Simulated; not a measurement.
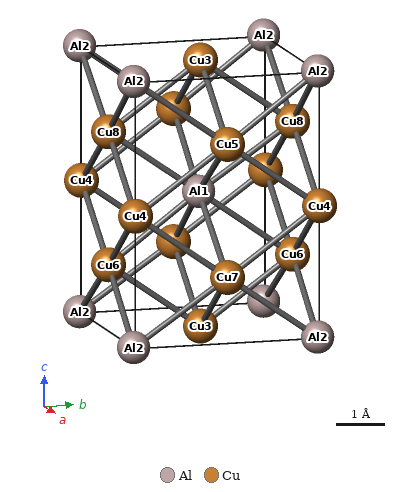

**Figure 1.** The input geometry (ball-and-stick view of the cell of the calculation, seen slightly off an axis; atoms are numbered from 1 in the order of the input). An atom can appear more than once, as a periodic image.

## Geometry relaxation, with input and output: AlCu₃ (part 1 of 2)

AlCu₃ (Cm, 8 atoms in the cell), computed with DFT PBEsol, scalar-relativistic, plane waves, PAW, no spin polarisation.

The structure derives from a Materials Project entry. It belongs to a series of runs on one base structure; here: all Al atoms moved 0.1 A in one direction; relaxed back. Figures and captions count atoms from 1; the log counts them from 0 in places.

**The input**
```yaml
crystal:
  lattice:
    - [0.0, -2.883470478, -2.883470478]
    - [0.0, 2.883470478, -2.883470478]
    - [5.7669409561, 0.0, 0.0]
  atoms:
    - { symbol: Al, position: [0.5110881468, 0.488890174, 0.5067783934] }
    - { symbol: Al, position: [0.0110881468, 0.988890174, 0.0067783934] }
    - { symbol: Cu, position: [0.4963039511, 0.5037032753, -0.0022594645] }
    - { symbol: Cu, position: [-0.0036960489, 0.0037032753, 0.4977405355] }
    - { symbol: Cu, position: [-0.0036960489, 0.5037032753, 0.7477405355] }
    - { symbol: Cu, position: [0.4963039511, 0.0037032753, 0.2477405355] }
    - { symbol: Cu, position: [-0.0036960489, 0.5037032753, 0.2477405355] }
    - { symbol: Cu, position: [0.4963039511, 0.0037032753, 0.7477405355] }
basis:
  ecutwfc: 420
kpoints:
  mp_grid: { grid: [8, 8, 6] }
hamiltonian:
  xc: pbesol
scf:
  occupations: { method: gaussian, width: 0.15 }
output:
  forces: true
  stress: true
  eigenvalues: true
relax:
  adjacent_minimum: "off"
  f_tol: 0.01
  max_steps: 80
```

Launch command:
```bash
dft run input.yaml --threads 2 --pin off --max-ram 5120MiB --backend cpu --events-out ev --progress --plain --runs-dir out
```

**Log**
```
Warning: output.stress: scf.convergence.dr2_threshold = 1e-7 eV (the SCF's general default) is looser than the 8e-10 eV advised for a printed stress (1e-10 eV for each atom of the cell: 8). What an SCF threshold leaves in a stress goes as its square root, and in the free energy as the threshold itself, and one threshold admits the most on a small cell: of the crystals measured, under no hybrid functional and no lock of the moments, on runs that ended without the residual-converged pass, on stresses that held no estimate of that error, the worst erred by over 100 MPa in a component at 1e-7 eV an atom and by under 5 at 1e-10. Every solve of this run answers to scf.convergence.dr2_threshold, and the tensor of one is reported: a single SCF on the reported geometry and on this run's grids (its basis.xc_grid and basis.ecutrho_ratio typed), with scf.convergence.dr2_threshold at 8e-10 eV or tighter, prints it and tightens no other solve. Else set scf.convergence.dr2_threshold to 8e-10 eV or tighter. The threshold is an SCF's pass mark: one that does not reach it within its budget of iterations ends unconverged, or closes short of it on a stop that the run arms, and scf.convergence.dr2_threshold's page says what that costs each kind of run
Engine: dft, x86_64-unknown-linux-gnu
Pseudopotentials: kind: paw
Pseudopotential: Al, paw, valence charge 3, recommended cutoff 420 eV (normal), Al.paw
Pseudopotential: Cu, paw, valence charge 19, recommended cutoff 420 eV (normal), Cu.paw
Functional definition: PBEsol
  exchange = pbesol_x
  correlation = pbesol_c
Crystal: 8 atoms, lattice volume = 95.897 Å³
Basis set: ecut = 420 eV, 1875 PW (Γ), exchange–correlation on 60×60×80 points (8 copies of the dense FFT grid, shifted against one another)
Bands: 72, of which v1, the nominal top of the filled ones, is band 60 counted from 1 (59 counted from 0)
Symmetry: 2 space group operations
Space group: P1 (ITA 1), of the structure as read, at distance tolerance 4.6e-5 Å
k-points: 196 of 384 (time reversal used)
Non-local potential: Al, projectors of the file, l = 0: 2, l = 1: 2, l = 2: 1
Non-local potential: Cu, projectors of the file, l = 0: 3, l = 1: 2, l = 2: 3, l = 3: 1
PAW form: soft (Blöchl's): semilocal exchange-correlation on the pseudo side does not see the compensation charge
PAW frozen core: Al, regenerated for the run's functional, and the local potential with it (the file was generated under x = pbe(κ = 0.804, μ = 0.2195149727645171), c = pbe(β = 0.06672455060314922))
PAW frozen core: Cu, regenerated for the run's functional, and the local potential with it (the file was generated under x = pbe(κ = 0.804, μ = 0.2195149727645171), c = pbe(β = 0.06672455060314922))
PAW one-centre angular grid: Al, 110 points (default); XC on 64 Gauss nodes
PAW one-centre angular grid: Cu, 590 points (default); XC on 64 Gauss nodes
Initial density: superposition of atomic densities (neutral atoms: chi_scale 0, normalization atom), corrected by the library's trained network
Initial wavefunctions: pseudopotential atomic-orbital guess
Functional: x = pbesol(κ = 0.804, μ = 0.12345679012345678), c = pbesol(β = 0.046)
SCF iter   1: F=—  HF=-40583.108918 eV  |F-HF|=—  |Δ(HF+E_count)|=         —  Δρ=1.32e-2  dr2=8.26e-2  ethr=1.77e-3  ⟨swp⟩=5.4  Hψ=51517  notcnv=0  defer=78
preconditioner: auto → Kerker (q_TF=auto, 2.832 Å⁻¹)  [metal: Δε(μ)=0.077 eV  Ē_g=8.840 eV  σ=0.150 eV  W_gap=0.27  n_scr=36 (ndim 8)  ℏωp=32.2 eV  f_vac=0.000  D(μ)=2.58/eV (n_scr^D=20)]
SCF iter   2: F=—  HF=-40583.089320 eV  |F-HF|=—  |Δ(HF+E_count)|=   1.96e-2  Δρ=1.04e-3  dr2=1.11e-3  ethr=6.89e-5  ⟨swp⟩=2.0  Hψ=23575  notcnv=0  defer=138
SCF iter   3: F=—  HF=-40583.088437 eV  |F-HF|=—  |Δ(HF+E_count)|=   8.84e-4  Δρ=1.38e-3  dr2=1.20e-3  ethr=9.27e-7  ⟨swp⟩=2.0  Hψ=23728  notcnv=0  defer=138
SCF iter   4: F=—  HF=-40583.088032 eV  |F-HF|=—  |Δ(HF+E_count)|=   4.05e-4  Δρ=3.55e-4  dr2=1.17e-4  ethr=9.27e-7  ⟨swp⟩=2.3  Hψ=18760  notcnv=0  defer=138
SCF iter   5: F=—  HF=-40583.088006 eV  |F-HF|=—  |Δ(HF+E_count)|=   2.61e-5  Δρ=2.60e-4  dr2=6.46e-5  ethr=9.71e-8  ⟨swp⟩=2.0  Hψ=21513  notcnv=0  defer=138
SCF iter   6: F=—  HF=-40583.087989 eV  |F-HF|=—  |Δ(HF+E_count)|=   1.72e-5  Δρ=4.93e-5  dr2=3.64e-6  ethr=5.39e-8  ⟨swp⟩=2.2  Hψ=18522  notcnv=0  defer=138
SCF iter   7: F=-40583.087989 eV  HF=-40583.087989 eV  |F-HF|=2.19e-7  |Δ(HF+E_count)|=   6.38e-7  Δρ=1.16e-5  dr2=1.91e-7  ethr=2.08e-9  ⟨swp⟩=7.9  Hψ=58662  notcnv=0
SCF 1 converged in 7 iterations: F = -40583.087989 eV  dr2 = 1.91e-7
  greatest PAW one-centre occupation: 1.000 electrons in one spin orbital (limit 2), on the Cu atom at site 3 (counted from 0), in its partial waves of l = 0
relax step   1: F+E_penalty+E_count = -40583.08798900 eV  Δ(F+E_penalty+E_count) = +0.000e0 eV  max|allowed force component| = 6.186e-1 eV/Å  Δτ_max = 0.0000 Å  (7 SCF iters, dr2 threshold 2.50e-6 eV, accepted)
Initial density: handed on by an earlier stage of this run
Initial wavefunctions: those handed on with the density
iter 1 solved again at ethr=1.95e-6 eV; its pass at ethr=3.10e-3 eV (dr2=2.34e-3 eV) is discarded
SCF iter   1: F=—  HF=-40583.129703 eV  |F-HF|=—  |Δ(HF+E_count)|=         —  Δρ=1.97e-3  dr2=2.38e-3  ethr=1.95e-6  ⟨swp⟩=2.1  Hψ=42362  notcnv=0  defer=991
preconditioner: auto → Kerker (q_TF=auto, 2.832 Å⁻¹)  [metal: Δε(μ)=0.102 eV  Ē_g=8.891 eV  σ=0.150 eV  W_gap=0.36  n_scr=36 (ndim 8)  ℏωp=32.2 eV  f_vac=0.001  D(μ)=2.55/eV (n_scr^D=20)]
SCF iter   2: F=—  HF=-40583.129066 eV  |F-HF|=—  |Δ(HF+E_count)|=   6.37e-4  Δρ=1.15e-3  dr2=1.05e-3  ethr=1.95e-6  ⟨swp⟩=1.0  Hψ=13121  notcnv=0  defer=991
SCF iter   3: F=—  HF=-40583.128647 eV  |F-HF|=—  |Δ(HF+E_count)|=   4.19e-4  Δρ=1.87e-4  dr2=5.08e-5  ethr=8.71e-7  ⟨swp⟩=2.1  Hψ=20419  notcnv=0  defer=991
SCF iter   4: F=—  HF=-40583.128631 eV  |F-HF|=—  |Δ(HF+E_count)|=   1.57e-5  Δρ=1.68e-4  dr2=1.77e-5  ethr=4.24e-8  ⟨swp⟩=2.0  Hψ=20176  notcnv=0  defer=991
iter 5 did not close the SCF: its close was put off for the readings that it lacked (scf_convergence_deferred on its scf_iter line)
SCF iter   5: F=-40583.128626 eV  HF=-40583.128627 eV  |F-HF|=3.38e-7  |Δ(HF+E_count)|=   4.31e-6  Δρ=2.47e-5  dr2=5.11e-7  ethr=1.47e-8  ⟨swp⟩=2.0  Hψ=19232  notcnv=0  defer=991
SCF iter   6: F=-40583.128627 eV  HF=-40583.128627 eV  |F-HF|=1.51e-8  |Δ(HF+E_count)|=   2.26e-8  Δρ=5.69e-6  dr2=2.78e-8  ethr=4.26e-10  ⟨swp⟩=7.2  Hψ=48693  notcnv=0
SCF 2 converged in 6 iterations: F = -40583.128627 eV  dr2 = 2.78e-8
relax step   2: F+E_penalty+E_count = -40583.12862678 eV  Δ(F+E_penalty+E_count) = -4.064e-2 eV  max|allowed force component| = 4.083e-1 eV/Å  Δτ_max = 0.0252 Å  (6 SCF iters, dr2 threshold 2.39e-5 eV, accepted)
SCF iter   1: F=—  HF=-40583.164355 eV  |F-HF|=—  |Δ(HF+E_count)|=         —  Δρ=3.89e-3  dr2=9.30e-3  ethr=7.68e-5  ⟨swp⟩=3.9  Hψ=30322  notcnv=0  defer=959
preconditioner: auto → Kerker (q_TF=auto, 2.832 Å⁻¹)  [metal: Δε(μ)=0.098 eV  Ē_g=8.887 eV  σ=0.150 eV  W_gap=0.35  n_scr=36 (ndim 8)  ℏωp=32.2 eV  f_vac=0.000  D(μ)=2.57/eV (n_scr^D=20)]
SCF iter   2: F=—  HF=-40583.161854 eV  |F-HF|=—  |Δ(HF+E_count)|=   2.50e-3  Δρ=2.31e-3  dr2=4.13e-3  ethr=7.75e-6  ⟨swp⟩=1.0  Hψ=16268  notcnv=0  defer=959
SCF iter   3: F=—  HF=-40583.160286 eV  |F-HF|=—  |Δ(HF+E_count)|=   1.57e-3  Δρ=7.81e-4  dr2=4.41e-4  ethr=3.44e-6  ⟨swp⟩=2.1  Hψ=20349  notcnv=0  defer=959
SCF iter   4: F=—  HF=-40583.160161 eV  |F-HF|=—  |Δ(HF+E_count)|=   1.25e-4  Δρ=2.49e-4  dr2=7.71e-5  ethr=3.67e-7  ⟨swp⟩=2.0  Hψ=19694  notcnv=0  defer=959
iter 5 did not close the SCF: its close was put off for the readings that it lacked (scf_convergence_deferred on its scf_iter line)
SCF iter   5: F=-40583.160126 eV  HF=-40583.160132 eV  |F-HF|=5.31e-6  |Δ(HF+E_count)|=   2.92e-5  Δρ=6.84e-5  dr2=6.79e-6  ethr=6.43e-8  ⟨swp⟩=2.0  Hψ=20118  notcnv=0  defer=959
SCF iter   6: F=-40583.160129 eV  HF=-40583.160129 eV  |F-HF|=6.59e-7  |Δ(HF+E_count)|=   2.36e-6  Δρ=3.33e-5  dr2=6.90e-7  ethr=5.66e-9  ⟨swp⟩=6.6  Hψ=53635  notcnv=0
SCF 3 converged in 6 iterations: F = -40583.160129 eV  dr2 = 6.90e-7
relax step   3: F+E_penalty+E_count = -40583.16012852 eV  Δ(F+E_penalty+E_count) = -3.150e-2 eV  max|allowed force component| = 2.572e-2 eV/Å  Δτ_max = 0.0494 Å  (6 SCF iters, dr2 threshold 1.04e-5 eV, accepted)
SCF iter   1: F=—  HF=-40583.160427 eV  |F-HF|=—  |Δ(HF+E_count)|=         —  Δρ=7.38e-4  dr2=2.20e-4  ethr=8.53e-7  ⟨swp⟩=2.7  Hψ=26373  notcnv=0  defer=889
preconditioner: auto → Kerker (q_TF=auto, 2.832 Å⁻¹)  [metal: Δε(μ)=0.101 eV  Ē_g=8.887 eV  σ=0.150 eV  W_gap=0.36  n_scr=36 (ndim 8)  ℏωp=32.2 eV  f_vac=0.000  D(μ)=2.57/eV (n_scr^D=20)]
SCF iter   2: F=—  HF=-40583.160350 eV  |F-HF|=—  |Δ(HF+E_count)|=   7.72e-5  Δρ=4.22e-4  dr2=7.90e-5  ethr=1.83e-7  ⟨swp⟩=1.0  Hψ=16268  notcnv=0  defer=888
SCF iter   3: F=—  HF=-40583.160353 eV  |F-HF|=—  |Δ(HF+E_count)|=   3.23e-6  Δρ=5.95e-5  dr2=2.99e-6  ethr=6.59e-8  ⟨swp⟩=2.1  Hψ=23473  notcnv=0  defer=888
SCF iter   4: F=—  HF=-40583.160353 eV  |F-HF|=—  |Δ(HF+E_count)|=   3.64e-7  Δρ=3.91e-5  dr2=1.24e-6  ethr=2.49e-9  ⟨swp⟩=2.0  Hψ=19740  notcnv=0  defer=888
iter 5 did not close the SCF: its close was put off for the readings that it lacked (scf_convergence_deferred on its scf_iter line)
SCF iter   5: F=-40583.160353 eV  HF=-40583.160353 eV  |F-HF|=2.75e-8  |Δ(HF+E_count)|=   3.55e-7  Δρ=6.06e-6  dr2=4.01e-8  ethr=1.03e-9  ⟨swp⟩=2.0  Hψ=20103  notcnv=0  defer=888
SCF iter   6: F=-40583.160353 eV  HF=-40583.160353 eV  |F-HF|=9.68e-10  |Δ(HF+E_count)|=   7.61e-9  Δρ=7.99e-7  dr2=9.56e-10  ethr=3.34e-11  ⟨swp⟩=6.7  Hψ=48903  notcnv=0
SCF 4 converged in 6 iterations: F = -40583.160353 eV  dr2 = 9.56e-10
relax step   4: F+E_penalty+E_count = -40583.16035262 eV  Δ(F+E_penalty+E_count) = -2.241e-4 eV  max|allowed force component| = 4.349e-4 eV/Å  Δτ_max = 0.0042 Å  (6 SCF iters, accepted)
```

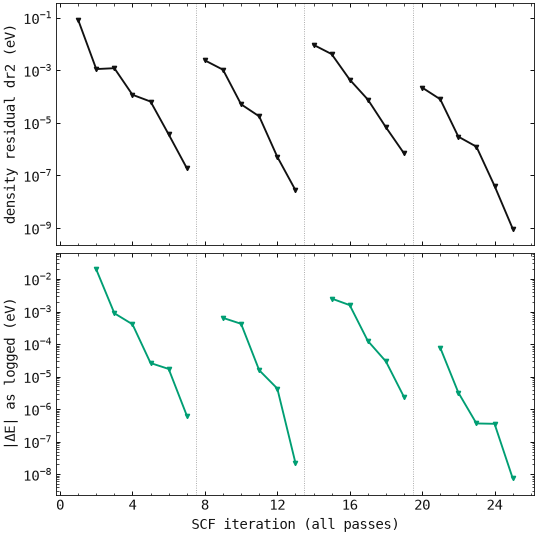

**Figure 2.** Convergence of the self-consistent field: density residual dr2 and size of the energy change against the SCF iteration. The dotted lines part the SCF passes of the relaxation: geometry steps, rejected trials and re-solves on a re-selected basis. The passes take 7, 6, 6 and 6 iterations.

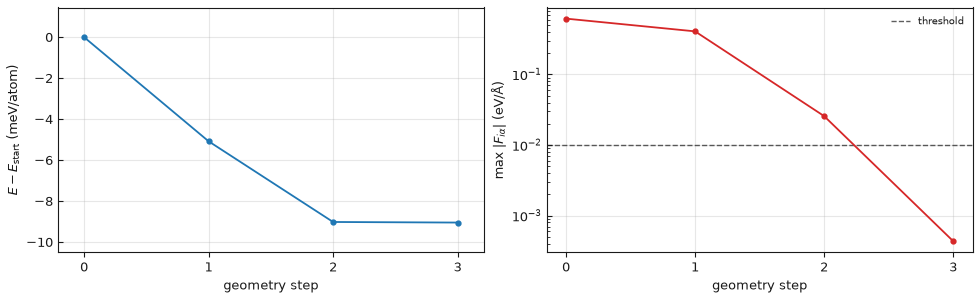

**Figure 3.** Progress of the relaxation, step by step (the first geometry is step 0 here and step 1 in the log).

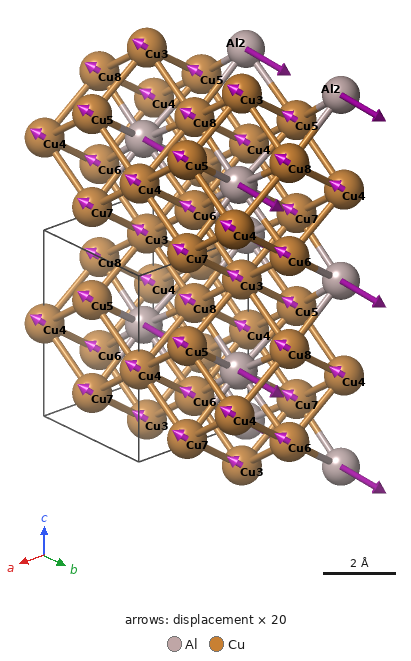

**Figure 4.** The starting structure with the displacements as pink arrows, magnified 20 times (ball-and-stick view of the cell of the calculation, repeated 1 × 2 × 2, seen at an oblique angle). The energy falls by 9.0 meV per atom in 3 geometry steps. Largest force component: 0.62 eV/Å at the start, 0.00044 eV/Å at the end. The largest moves, 0.075 Å, are those of Al1 and Al2. By element the largest moves are Al 0.075 Å, Cu 0.025 Å. The cell doesn't change. Among the contacts that change: Al1–Cu6 2.577 → 2.497 Å, Al1–Cu5 2.419 → 2.497 Å. The space group (tolerance 0.01 Å) goes from Cm (No. 8) to Fm-3m (No. 225). (Atoms are counted from 1 in the order of the input.)

Timing: a run of the PBEsol relaxation behind this (8 atoms in its input) took 2.8 min (wall time) on 2 threads of Intel Xeon Platinum 8488C (Sapphire Rapids), with a peak memory of 1.2 GiB. The host was shared, so the time is rough. The program was a development build.
